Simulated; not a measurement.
# The band structure of TaSe₂, by shell

TaSe₂ in the orthorhombic space group Fmm2, a = 3.421 Å, b = 24.341 Å and c = 5.970 Å. Computed with LDA (a plane-wave cutoff of 420 eV and 8 × 8 × 8 k-points). The size of the dots shows how much of each state lies on each shell, as shares of the weight projected on atoms.

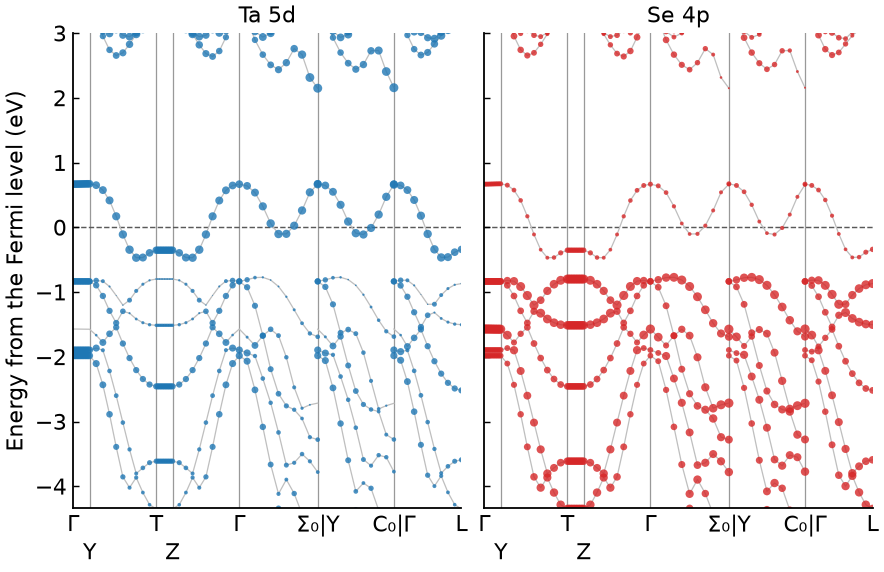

Within 0.3 eV of the Fermi level the states on these lines have 81 % of their weight on Ta 5d and 19 % on Se 4p. No spin–orbit coupling is included, which for Ta changes the bands noticeably.

Measured cost: 26 s on 4 threads of Arm Neoverse V2, shared host (SCF and bands, LDA, TaSe2, 3 atoms, k-mesh 8×8×8, cutoff 420 eV).
